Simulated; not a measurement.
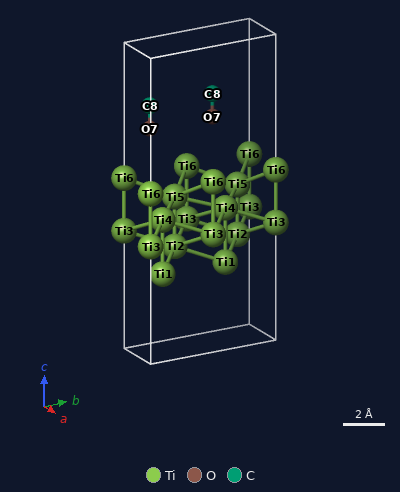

The structure as given in the input (ball-and-stick view of the 1 × 2 repeat of the cell, with the vacuum cut short, seen slightly off an axis; atoms are numbered from 1 in the order of the input). An atom can appear more than once, as a periodic image.

## Run report: Ti6CO, single-point calculation (part 1 of 2)

System: Ti6CO (slab, 8 atoms in the cell).
Method: DFT PBE+D3(BJ), scalar-relativistic, plane waves, PAW, PAW set soft_1, no spin polarisation.

The structure derives from an entry of the Crystallography Open Database. Figures and captions count atoms from 1; the log counts them from 0 in places.

**Input**
```yaml
crystal:
  lattice:
    - [4.5189557244, 0.0, 0.0]
    - [-2.2594778622, 3.9135304559, 0.0]
    - [0.0, 0.0, 22.8376940545]
  atoms:
    - { symbol: Ti, position: [0.6666666667, 0.3333333333, 0.1751490317] }
    - { symbol: Ti, position: [0.3333333333, 0.6666666667, 0.2155396233] }
    - { symbol: Ti, position: [0.0, 0.0, 0.255930215] }
    - { symbol: Ti, position: [0.6666666667, 0.3333333333, 0.2940630342] }
    - { symbol: Ti, position: [0.3333333333, 0.6666666667, 0.3250246441] }
    - { symbol: Ti, position: [0.0, 0.0, 0.3716528488] }
    - { symbol: O, position: [0.4444444444, 0.2222222222, 0.4898784452] }
    - { symbol: C, position: [0.4444444444, 0.2222222222, 0.5402337918] }
basis:
  ecutwfc: 420
kpoints:
  mp_grid: { grid: [6, 6, 1] }
hamiltonian:
  xc: pbe
  pseudopotentials: { kind: paw, paw: { folder: soft_1 } }
  dispersion: d3bj
scf:
  occupations: { method: gaussian, width: 0.1 }
output:
  forces: true
  eigenvalues: true
  write_density: true
  write_potential: true
  elf: true
  volumetric_format: npy
efield:
  axis: 3
  dipole_correction: true
  ramp_width: 0.04
```

Launched with:
```bash
dft run input.yaml --threads 1 --pin off --max-ram 3072MiB --backend cpu --events-out ev --progress --plain --runs-dir out
```

**What the program printed**
```
Engine: dft, x86_64-unknown-linux-gnu
Pseudopotentials: kind: paw
Pseudopotential: Ti, paw, valence charge 12, recommended cutoff 420 eV (normal), [file]
Pseudopotential: O, paw, valence charge 6, recommended cutoff 420 eV (normal), [file]
Pseudopotential: C, paw, valence charge 4, recommended cutoff 420 eV (normal), [file]
Functional definition: PBE
  parameter kappa = 0.804
  parameter beta = 0.06672455060314922
  exchange = pbe_x(kappa = kappa, mu = beta*pi^2/3)
  correlation = pbe_c(beta = beta)
Crystal: 8 atoms, lattice volume = 403.886 Å³
Basis set: ecut = 420 eV, 7907 PW (Γ), exchange–correlation on 64×64×320 points (8 copies of the dense FFT grid, shifted against one another)
Bands: 50, of which v1, the nominal top of the filled ones, is band 41 counted from 1 (40 counted from 0)
Symmetry: 2 space group operations
Space group: Cm (ITA 8), of the structure as read, at distance tolerance 7.4e-5 Å
k-points: 13 of 36 (time reversal used)
Non-local potential: Ti, projectors of the file, l = 0: 3, l = 1: 2, l = 2: 3, l = 3: 1
Non-local potential: O, projectors of the file, l = 0: 2, l = 1: 2, l = 2: 1
Non-local potential: C, projectors of the file, l = 0: 2, l = 1: 2, l = 2: 1
PAW form: soft (Blöchl's): semilocal exchange-correlation on the pseudo side does not see the compensation charge
PAW one-centre angular grid: Ti, 590 points (default); XC on 64 Gauss nodes
PAW one-centre angular grid: O, 110 points (default); XC on 64 Gauss nodes
PAW one-centre angular grid: C, 110 points (default); XC on 64 Gauss nodes
Initial density: superposition of atomic densities (neutral atoms: chi_scale 0, normalization atom)
Initial wavefunctions: pseudopotential atomic-orbital guess
Functional: x = pbe(κ = 0.804, μ = 0.2195149727645171), c = pbe(β = 0.06672455060314922)
SCF iter   1: F=—  HF=-15822.859199 eV  |F-HF|=—  |Δ(HF+E_count)|=         —  Δρ=7.11e-2  dr2=1.07e2  ethr=3.10e-3  p=0.000 e·Å  D=5.47e-7 V/Å  ΔV_dip=-0.00 eV  dr2_dipole=2.80e-2  V_vac-E_F(+/−)=8.31/8.31 eV  ⟨swp⟩=8.8  Hψ=3181  notcnv=0
efield: sawtooth ramp at fractional position 0.8377 (placed from the atoms, in the widest stretch of the axis that holds none; the zero of the levels goes with the place), width 0.0400; the density the first Hamiltonian is built on has a dipole p = 0.000 e·Å; the dipole correction subtracts the counter field D = 5.47e-7 V/Å, which shifts the + side's vacuum level by -0.00 eV against the − side's; the planar-averaged density in the ramp window peaks in size at 1.9e-6 e/Å³
preconditioner: auto → LDOS  [metal: Δε(μ)=0.052 eV  Ē_g=3.935 eV  σ=0.100 eV  W_gap=0.28  n_scr=68 (ndim 8)  ℏωp=10.5 eV  f_vac=0.545  D(μ)=13.93/eV (n_scr^D=96)  β→1.0]
SCF iter   2: F=—  HF=-15821.970066 eV  |F-HF|=—  |Δ(HF+E_count)|=   8.89e-1  Δρ=8.37e-2  dr2=4.38e2  ethr=3.10e-3  p=0.222 e·Å  D=9.94e-2 V/Å  ΔV_dip=-2.27 eV  dr2_dipole=1.71e2  V_vac-E_F(+/−)=0.11/2.38 eV  ⟨swp⟩=15.2  Hψ=5792  notcnv=0  defer=28  recentre
SCF iter   3: F=—  HF=-15814.576911 eV  |F-HF|=—  |Δ(HF+E_count)|=    7.39e0  Δρ=4.41e-2  dr2=3.78e1  ethr=3.10e-3  p=0.008 e·Å  D=3.56e-3 V/Å  ΔV_dip=-0.08 eV  dr2_dipole=3.84e-2  V_vac-E_F(+/−)=6.36/6.43 eV  ⟨swp⟩=9.8  Hψ=3542  notcnv=0  defer=16
SCF iter   4: F=—  HF=-15816.665477 eV  |F-HF|=—  |Δ(HF+E_count)|=    2.09e0  Δρ=6.87e-2  dr2=1.29e2  ethr=3.10e-3  p=-0.871 e·Å  D=-3.90e-1 V/Å  ΔV_dip=8.91 eV  dr2_dipole=7.13e1  V_vac-E_F(+/−)=11.83/2.92 eV  ⟨swp⟩=7.5  Hψ=1819  notcnv=0  defer=23  recentre
SCF iter   5: F=—  HF=-15812.822094 eV  |F-HF|=—  |Δ(HF+E_count)|=    3.84e0  Δρ=2.57e-2  dr2=7.15e0  ethr=3.10e-3  p=-0.441 e·Å  D=-1.97e-1 V/Å  ΔV_dip=4.51 eV  dr2_dipole=4.91e-1  V_vac-E_F(+/−)=8.75/4.25 eV  ⟨swp⟩=4.2  Hψ=1593  notcnv=0  defer=17
SCF iter   6: F=—  HF=-15812.370738 eV  |F-HF|=—  |Δ(HF+E_count)|=   4.51e-1  Δρ=1.39e-2  dr2=3.84e0  ethr=3.10e-3  p=-0.494 e·Å  D=-2.21e-1 V/Å  ΔV_dip=5.05 eV  dr2_dipole=6.62e-1  V_vac-E_F(+/−)=8.97/3.93 eV  ⟨swp⟩=2.2  Hψ=836  notcnv=0  defer=17
SCF iter   7: F=—  HF=-15812.181971 eV  |F-HF|=—  |Δ(HF+E_count)|=   1.89e-1  Δρ=7.61e-3  dr2=1.38e0  ethr=3.10e-3  p=-0.489 e·Å  D=-2.19e-1 V/Å  ΔV_dip=5.01 eV  dr2_dipole=7.31e-1  V_vac-E_F(+/−)=8.45/3.45 eV  ⟨swp⟩=1.7  Hψ=781  notcnv=0  defer=18
SCF iter   8: F=—  HF=-15812.034634 eV  |F-HF|=—  |Δ(HF+E_count)|=   1.47e-1  Δρ=5.67e-3  dr2=7.12e-1  ethr=1.68e-3  p=-0.280 e·Å  D=-1.25e-1 V/Å  ΔV_dip=2.86 eV  dr2_dipole=1.08e-1  V_vac-E_F(+/−)=6.32/3.46 eV  ⟨swp⟩=3.5  Hψ=955  notcnv=0  defer=18
SCF iter   9: F=—  HF=-15811.962704 eV  |F-HF|=—  |Δ(HF+E_count)|=   7.19e-2  Δρ=3.54e-3  dr2=4.53e-1  ethr=8.68e-4  p=-0.268 e·Å  D=-1.20e-1 V/Å  ΔV_dip=2.74 eV  dr2_dipole=1.42e-1  V_vac-E_F(+/−)=6.18/3.45 eV  ⟨swp⟩=2.0  Hψ=786  notcnv=0  defer=17
SCF iter  10: F=—  HF=-15811.796635 eV  |F-HF|=—  |Δ(HF+E_count)|=   1.66e-1  Δρ=2.22e-3  dr2=6.78e-2  ethr=5.52e-4  p=-0.082 e·Å  D=-3.69e-2 V/Å  ΔV_dip=0.84 eV  dr2_dipole=5.12e-3  V_vac-E_F(+/−)=4.22/3.37 eV  ⟨swp⟩=6.7  Hψ=1562  notcnv=0  defer=25
SCF iter  11: F=—  HF=-15812.399499 eV  |F-HF|=—  |Δ(HF+E_count)|=   6.03e-1  Δρ=3.83e-2  dr2=6.77e1  ethr=8.27e-5  p=0.110 e·Å  D=4.92e-2 V/Å  ΔV_dip=-1.12 eV  dr2_dipole=3.43e1  V_vac-E_F(+/−)=2.54/3.67 eV  ⟨swp⟩=6.2  Hψ=1901  notcnv=0  defer=15  recentre
SCF iter  12: F=—  HF=-15812.105917 eV  |F-HF|=—  |Δ(HF+E_count)|=   2.94e-1  Δρ=2.76e-2  dr2=3.62e1  ethr=8.27e-5  p=0.102 e·Å  D=4.55e-2 V/Å  ΔV_dip=-1.04 eV  dr2_dipole=1.88e1  V_vac-E_F(+/−)=2.59/3.63 eV  ⟨swp⟩=3.9  Hψ=1100  notcnv=0  defer=8
SCF iter  13: F=—  HF=-15811.806012 eV  |F-HF|=—  |Δ(HF+E_count)|=   3.00e-1  Δρ=1.32e-3  dr2=5.83e-2  ethr=8.27e-5  p=-0.115 e·Å  D=-5.13e-2 V/Å  ΔV_dip=1.17 eV  dr2_dipole=2.91e-2  V_vac-E_F(+/−)=4.60/3.43 eV  ⟨swp⟩=7.8  Hψ=2191  notcnv=0  defer=12
SCF iter  14: F=—  HF=-15811.798515 eV  |F-HF|=—  |Δ(HF+E_count)|=   7.50e-3  Δρ=2.15e-3  dr2=2.27e-1  ethr=7.10e-5  p=0.036 e·Å  D=1.59e-2 V/Å  ΔV_dip=-0.36 eV  dr2_dipole=1.26e-1  V_vac-E_F(+/−)=3.13/3.49 eV  ⟨swp⟩=5.8  Hψ=1510  notcnv=0  defer=14  recentre
SCF iter  15: F=—  HF=-15811.789662 eV  |F-HF|=—  |Δ(HF+E_count)|=   8.85e-3  Δρ=1.35e-3  dr2=7.56e-2  ethr=7.10e-5  p=0.007 e·Å  D=3.13e-3 V/Å  ΔV_dip=-0.07 eV  dr2_dipole=3.22e-2  V_vac-E_F(+/−)=3.39/3.46 eV  ⟨swp⟩=1.9  Hψ=768  notcnv=0  defer=13
SCF iter  16: F=—  HF=-15811.845413 eV  |F-HF|=—  |Δ(HF+E_count)|=   5.58e-2  Δρ=8.37e-3  dr2=3.34e0  ethr=7.10e-5  p=0.046 e·Å  D=2.07e-2 V/Å  ΔV_dip=-0.47 eV  dr2_dipole=1.65e0  V_vac-E_F(+/−)=3.02/3.49 eV  ⟨swp⟩=3.0  Hψ=916  notcnv=0  defer=13  recentre
SCF iter  17: F=—  HF=-15811.848592 eV  |F-HF|=—  |Δ(HF+E_count)|=   3.18e-3  Δρ=8.82e-3  dr2=3.67e0  ethr=7.10e-5  p=0.045 e·Å  D=2.00e-2 V/Å  ΔV_dip=-0.46 eV  dr2_dipole=1.81e0  V_vac-E_F(+/−)=3.04/3.50 eV  ⟨swp⟩=1.8  Hψ=755  notcnv=0  defer=10
SCF iter  18: F=—  HF=-15811.802553 eV  |F-HF|=—  |Δ(HF+E_count)|=   4.60e-2  Δρ=2.53e-3  dr2=2.96e-1  ethr=7.10e-5  p=0.026 e·Å  D=1.16e-2 V/Å  ΔV_dip=-0.27 eV  dr2_dipole=1.38e-1  V_vac-E_F(+/−)=3.20/3.47 eV  ⟨swp⟩=1.5  Hψ=707  notcnv=0  defer=9
SCF iter  19: F=—  HF=-15811.782842 eV  |F-HF|=—  |Δ(HF+E_count)|=   1.97e-2  Δρ=5.31e-4  dr2=5.11e-3  ethr=7.10e-5  p=-0.011 e·Å  D=-4.86e-3 V/Å  ΔV_dip=0.11 eV  dr2_dipole=1.87e-3  V_vac-E_F(+/−)=3.57/3.46 eV  ⟨swp⟩=2.3  Hψ=970  notcnv=0  defer=6
SCF iter  20: F=—  HF=-15811.791084 eV  |F-HF|=—  |Δ(HF+E_count)|=   8.24e-3  Δρ=1.20e-3  dr2=7.09e-2  ethr=6.23e-6  p=0.019 e·Å  D=8.49e-3 V/Å  ΔV_dip=-0.19 eV  dr2_dipole=3.52e-2  V_vac-E_F(+/−)=3.27/3.47 eV  ⟨swp⟩=2.3  Hψ=867  notcnv=0  defer=6
SCF iter  21: F=—  HF=-15811.788594 eV  |F-HF|=—  |Δ(HF+E_count)|=   2.49e-3  Δρ=9.59e-4  dr2=4.45e-2  ethr=6.23e-6  p=0.016 e·Å  D=7.00e-3 V/Å  ΔV_dip=-0.16 eV  dr2_dipole=2.18e-2  V_vac-E_F(+/−)=3.31/3.47 eV  ⟨swp⟩=1.0  Hψ=754  notcnv=0  defer=5
SCF iter  22: F=—  HF=-15811.785315 eV  |F-HF|=—  |Δ(HF+E_count)|=   3.28e-3  Δρ=6.41e-4  dr2=1.89e-2  ethr=6.23e-6  p=0.008 e·Å  D=3.38e-3 V/Å  ΔV_dip=-0.08 eV  dr2_dipole=9.27e-3  V_vac-E_F(+/−)=3.39/3.46 eV  ⟨swp⟩=1.3  Hψ=650  notcnv=0  defer=5
SCF iter  23: F=—  HF=-15811.784609 eV  |F-HF|=—  |Δ(HF+E_count)|=   7.06e-4  Δρ=5.52e-4  dr2=1.43e-2  ethr=6.23e-6  p=0.005 e·Å  D=2.40e-3 V/Å  ΔV_dip=-0.05 eV  dr2_dipole=7.16e-3  V_vac-E_F(+/−)=3.41/3.47 eV  ⟨swp⟩=1.0  Hψ=637  notcnv=0  defer=5
SCF iter  24: F=—  HF=-15811.783850 eV  |F-HF|=—  |Δ(HF+E_count)|=   7.59e-4  Δρ=4.64e-4  dr2=9.72e-3  ethr=6.23e-6  p=0.002 e·Å  D=8.37e-4 V/Å  ΔV_dip=-0.02 eV  dr2_dipole=4.87e-3  V_vac-E_F(+/−)=3.45/3.47 eV  ⟨swp⟩=1.0  Hψ=637  notcnv=0  defer=5
SCF iter  25: F=—  HF=-15811.783689 eV  |F-HF|=—  |Δ(HF+E_count)|=   1.61e-4  Δρ=4.24e-4  dr2=8.64e-3  ethr=6.23e-6  p=0.001 e·Å  D=5.83e-4 V/Å  ΔV_dip=-0.01 eV  dr2_dipole=4.38e-3  V_vac-E_F(+/−)=3.45/3.47 eV  ⟨swp⟩=1.0  Hψ=637  notcnv=0  defer=5
SCF iter  26: F=—  HF=-15811.783179 eV  |F-HF|=—  |Δ(HF+E_count)|=   5.10e-4  Δρ=3.61e-4  dr2=5.72e-3  ethr=6.23e-6  p=-0.000 e·Å  D=-1.34e-4 V/Å  ΔV_dip=0.00 eV  dr2_dipole=3.05e-3  V_vac-E_F(+/−)=3.47/3.47 eV  ⟨swp⟩=1.1  Hψ=638  notcnv=0  defer=5
SCF iter  27: F=—  HF=-15811.782351 eV  |F-HF|=—  |Δ(HF+E_count)|=   8.28e-4  Δρ=2.59e-4  dr2=1.41e-3  ethr=6.23e-6  p=-0.007 e·Å  D=-2.98e-3 V/Å  ΔV_dip=0.07 eV  dr2_dipole=6.38e-4  V_vac-E_F(+/−)=3.53/3.47 eV  ⟨swp⟩=1.0  Hψ=754  notcnv=0  defer=6
SCF iter  28: F=—  HF=-15811.782247 eV  |F-HF|=—  |Δ(HF+E_count)|=   1.04e-4  Δρ=1.63e-4  dr2=1.14e-3  ethr=1.72e-6  p=-0.009 e·Å  D=-4.13e-3 V/Å  ΔV_dip=0.09 eV  dr2_dipole=5.89e-4  V_vac-E_F(+/−)=3.56/3.47 eV  ⟨swp⟩=1.5  Hψ=645  notcnv=0  defer=6
SCF iter  29: F=—  HF=-15811.782022 eV  |F-HF|=—  |Δ(HF+E_count)|=   2.25e-4  Δρ=5.26e-5  dr2=4.68e-5  ethr=1.39e-6  p=-0.015 e·Å  D=-6.51e-3 V/Å  ΔV_dip=0.15 eV  dr2_dipole=2.14e-5  V_vac-E_F(+/−)=3.62/3.47 eV  ⟨swp⟩=2.0  Hψ=835  notcnv=0  defer=6
SCF iter  30: F=—  HF=-15811.782226 eV  |F-HF|=—  |Δ(HF+E_count)|=   2.04e-4  Δρ=4.27e-5  dr2=1.40e-5  ethr=5.71e-8  p=-0.017 e·Å  D=-7.45e-3 V/Å  ΔV_dip=0.17 eV  dr2_dipole=2.61e-6  V_vac-E_F(+/−)=3.64/3.47 eV  ⟨swp⟩=2.6  Hψ=875  notcnv=0  defer=6
SCF iter  31: F=—  HF=-15811.782225 eV  |F-HF|=—  |Δ(HF+E_count)|=   9.39e-7  Δρ=1.26e-5  dr2=4.16e-6  ethr=1.70e-8  p=-0.017 e·Å  D=-7.42e-3 V/Å  ΔV_dip=0.17 eV  dr2_dipole=1.57e-6  V_vac-E_F(+/−)=3.64/3.47 eV  ⟨swp⟩=2.0  Hψ=718  notcnv=0  defer=5
SCF iter  32: F=—  HF=-15811.782224 eV  |F-HF|=—  |Δ(HF+E_count)|=   5.00e-7  Δρ=4.64e-6  dr2=2.47e-7  ethr=5.08e-9  p=-0.016 e·Å  D=-7.28e-3 V/Å  ΔV_dip=0.17 eV  dr2_dipole=4.98e-8  V_vac-E_F(+/−)=3.63/3.47 eV  ⟨swp⟩=2.0  Hψ=857  notcnv=0  defer=5
SCF iter  33: F=-15811.782224 eV  HF=-15811.782224 eV  |F-HF|=9.24e-9  |Δ(HF+E_count)|=   8.74e-8  Δρ=2.37e-6  dr2=3.76e-8  ethr=1.22e-10  p=-0.016 e·Å  D=-7.25e-3 V/Å  ΔV_dip=0.17 eV  dr2_dipole=1.26e-9  V_vac-E_F(+/−)=3.63/3.47 eV  ⟨swp⟩=24.5  Hψ=6401  notcnv=0
SCF 1 converged in 33 iterations: F = -15811.782224 eV  dr2 = 3.76e-8
  greatest PAW one-centre occupation: 0.999 electrons in one spin orbital (limit 2), on the Ti atom at site 2 (counted from 0), in its partial waves of l = 0
```

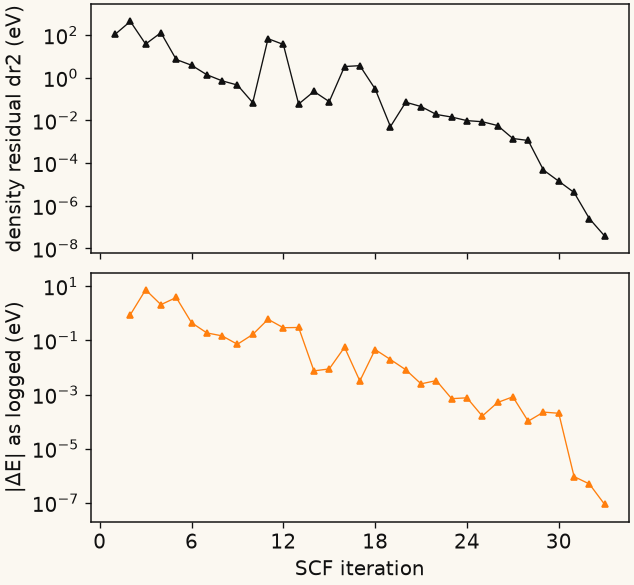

Convergence of the self-consistent field: density residual dr2 and size of the energy change against the SCF iteration. The residual falls unevenly and jumps up by a factor of two or more 6 times on the way down.

Timing: the PBE+D3(BJ) single point behind this (8 atoms in its input) took 26 s on one thread of AMD EPYC 9R45 (Zen 5), with a peak memory of 0.64 GiB. The host was shared, and the program was a development build.
